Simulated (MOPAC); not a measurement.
# C8H12O2 (tetramethyl-1,3-cyclobutanedione): AM1

What is the adiabatic ionisation energy of C8H12O2 (tetramethyl-1,3-cyclobutanedione) at AM1? 

The calculation is run with MOPAC 23.2.5.

11 further runs of the same task are left out: 11 set aside as unsound or not needed.

**The experiment to reproduce.**

CRC Handbook of Chemistry and Physics quotes, for the gas at 298.15 K: heat of formation -73.5 kcal/mol.

How close the calculation comes is told below.

## 1. Starting point

The species is C8H12O2 (22 atoms), meant as a singlet with charge 0. SMILES: `CC1(C)C(=O)C(C)(C)C1=O`. All atoms were displaced at random from a relaxed shape. The run starts from this shape.

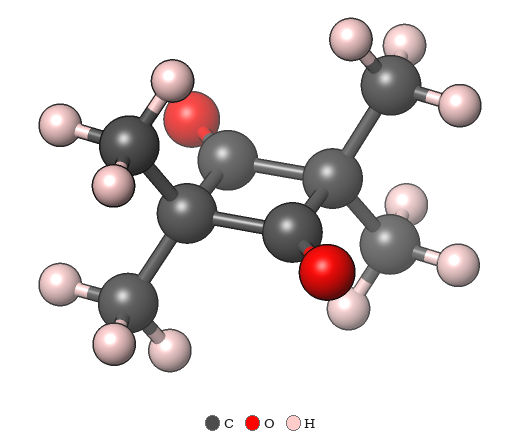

The structure, seen from a chosen angle (carbon dark grey, oxygen red, hydrogen pink).

## 2. A structure relaxation at AM1

mol.mop reads:

```
AM1 PRECISE CYCLES=300 DISP GRADIENTS GNORM=0.01 AUX(PRECISION=9) THREADS=1
C8H12O2 optimise

C 0.813342 1 -2.045407 1 -0.832735 1
C -0.217679 1 -1.065013 1 -0.187524 1
C -1.499925 1 -1.792321 1 0.144950 1
C -0.390126 1 0.252465 1 -0.949647 1
O -0.803584 1 0.510330 1 -2.029829 1
C 0.199363 1 1.061937 1 0.199402 1
C -0.800558 1 2.030022 1 0.809899 1
C 1.534606 1 1.776435 1 -0.157530 1
C 0.360924 1 -0.246393 1 0.964124 1
O 0.790168 1 -0.526256 1 2.031468 1
H 0.380076 1 -2.463208 1 -1.747428 1
H 1.010879 1 -2.867695 1 -0.137776 1
H 1.738157 1 -1.509839 1 -1.068656 1
H -1.946402 1 -2.182362 1 -0.766245 1
H -2.222603 1 -1.086374 1 0.600662 1
H -1.326880 1 -2.600838 1 0.827414 1
H -0.379134 1 2.459537 1 1.742034 1
H -1.720926 1 1.521164 1 1.056958 1
H -1.007539 1 2.843086 1 0.134907 1
H 1.333643 1 2.602011 1 -0.817618 1
H 1.961576 1 2.162050 1 0.760114 1
H 2.233142 1 1.097050 1 -0.600046 1
```

The run is started by

```sh
$ mopac mol.mop
```

mol.out, cut to the lines that bear on the results:

```text
MOPAC v23.2.5
AM1 CALCULATION RESULTS
[...]
 *  GNORM      - EXIT WHEN GRADIENT NORM DROPS BELOW 0.010
[...]
           Empirical Formula: C8 H12 O2  =    22 atoms
      MOLECULAR POINT GROUP   :   D2h
[...]
 CYCLE:     1 TIME:   0.016 TIME LEFT:  2.00D  GRAD.:   224.625 HEAT: -52.55519
[...]
 CYCLE:    74 TIME:   0.008 TIME LEFT:  2.00D  GRAD.:     0.009 HEAT: -63.51586
[...]
     SCF FIELD WAS ACHIEVED
[...]
                              SUM =        -63.51586 KCAL/MOL = FINAL HEAT OF FORMATION
          TOTAL ENERGY            =      -1829.79848 EV
          ELECTRONIC ENERGY       =      -9078.50039 EV
          CORE-CORE REPULSION     =       7248.70191 EV
          COSMO AREA              =        178.41 SQUARE ANGSTROMS
          COSMO VOLUME            =        190.53 CUBIC ANGSTROMS
          GRADIENT NORM           =          0.00945          =       0.00201 PER ATOM
          IONIZATION POTENTIAL    =         10.127108 EV
          HOMO LUMO ENERGIES (EV) =        -10.127  0.428
          NO. OF FILLED LEVELS    =         28
          MOLECULAR WEIGHT        =        140.1816         POINT GROUP:  D2h
[...]
                             CARTESIAN COORDINATES
   1    C        0.793163200    -2.020835392    -0.821932568
   2    C       -0.202345385    -1.083387757    -0.194853257
   3    C       -1.501033535    -1.764143127     0.141350679
   4    C       -0.378190428     0.240515460    -0.966470905
   5    O       -0.809529539     0.519342514    -2.067903057
   6    C        0.202349482     1.075535363     0.193168188
   7    C       -0.792951610     2.013140687     0.820328173
   8    C        1.501058229     1.756154836    -0.143241326
   9    C        0.378097260    -0.248353601     0.964827300
  10    O        0.809275269    -0.527160629     2.066327914
  11    H        0.374567706    -2.443927599    -1.767503720
  12    H        1.020336507    -2.860037694    -0.120172226
  13    H        1.745040746    -1.486699747    -1.060166910
[...]
              NET ATOMIC CHARGES AND DIPOLE CONTRIBUTIONS
  ATOM NO.   TYPE          CHARGE      No. of ELECS.   s-Pop       p-Pop
    1          C          -0.191505        4.1915     1.22142     2.97009
    2          C          -0.160760        4.1608     1.23319     2.92757
    3          C          -0.191503        4.1915     1.22142     2.97009
    4          C           0.239877        3.7601     1.26796     2.49216
    5          O          -0.236145        6.2361     1.90666     4.32948
    6          C          -0.160766        4.1608     1.23319     2.92757
    7          C          -0.191504        4.1915     1.22142     2.97009
    8          C          -0.191504        4.1915     1.22142     2.97009
    9          C           0.239879        3.7601     1.26796     2.49216
   10          O          -0.236144        6.2361     1.90666     4.32948
   11          H           0.094092        0.9059     0.90591
   12          H           0.094096        0.9059     0.90590
[...]
 DIPOLE           X         Y         Z       TOTAL
 POINT-CHG.     0.000    -0.000    -0.000     0.000
 HYBRID         0.000    -0.000    -0.000     0.000
 SUM            0.000    -0.000    -0.000     0.000
[...]
 * JOB ENDED NORMALLY *
[...]
```

It took 0.87 s on 1 thread of AMD EPYC 7R43 (Zen 3), shared host.

The path in brief:

| step | energy from the first frame kept (eV) | largest force (eV/Å) |
| --- | --- | --- |
| 0 | 0.0000 | 3.9950 |
| 3 | -0.4576 | 1.0150 |
| 6 | -0.4678 | 0.4841 |
| 9 | -0.4722 | 0.1006 |
| 12 | -0.4738 | 0.0755 |
| 15 | -0.4742 | 0.0706 |
| 18 | -0.4745 | 0.0633 |
| 21 | -0.4748 | 0.0867 |
| 24 | -0.4751 | 0.0397 |
| 27 | -0.4752 | 0.0215 |
| 30 | -0.4753 | 0.0087 |
| 33 | -0.4753 | 0.0080 |
| 36 | -0.4753 | 0.0040 |
| 39 | -0.4753 | 0.0021 |
| 42 | -0.4753 | 0.0017 |
| 45 | -0.4753 | 0.0020 |
| 48 | -0.4753 | 0.0010 |
| 51 | -0.4753 | 0.0011 |
| 54 | -0.4753 | 0.0023 |
| 57 | -0.4753 | 0.0013 |
| 60 | -0.4753 | 0.0010 |
| 63 | -0.4753 | 0.0007 |
| 66 | -0.4753 | 0.0023 |
| 69 | -0.4753 | 0.0004 |
| 72 | -0.4753 | 0.0002 |
| 73 | -0.4753 | 0.0002 |

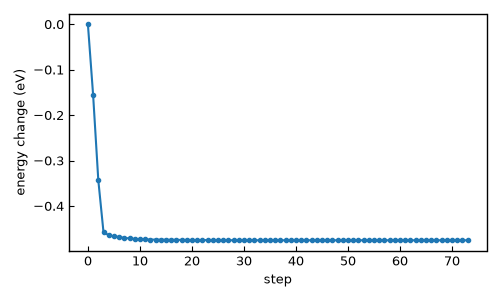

Energy along the run.

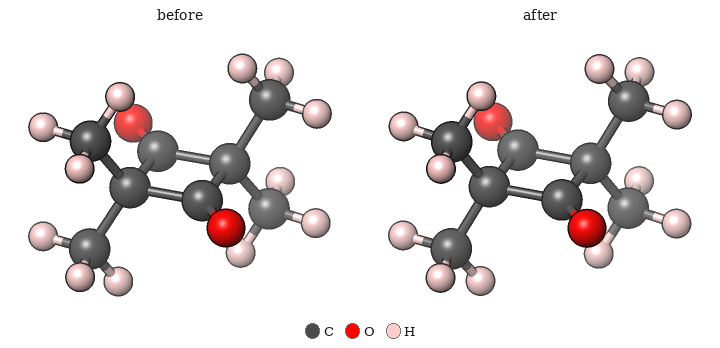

Before and after, at one scale.

After the run. Some bond lengths: C1–C2 1.504 Å, C2–C3 1.504 Å, C2–C4 1.542 Å, C4–O5 1.215 Å, C4–C6 1.542 Å, C6–C7 1.504 Å, C6–C8 1.504 Å, C2–C9 1.542 Å, C6–C9 1.542 Å, C9–O10 1.215 Å, C1–H11 1.117 Å, C1–H12 1.117 Å, C1–H13 1.117 Å, C3–H14 1.117 Å, C3–H15 1.117 Å, C3–H16 1.117 Å. Some angles: C1–C2–C3 112.5°, C1–C2–C4 113.7°, C1–C2–C9 113.7°, C3–C2–C4 113.7°, C3–C2–C9 113.7°, C4–C2–C9 87.4°, C2–C4–O5 133.7°, C2–C4–C6 92.6°, O5–C4–C6 133.7°, C4–C6–C7 113.7°.

(Continued in part 2 of 2.)
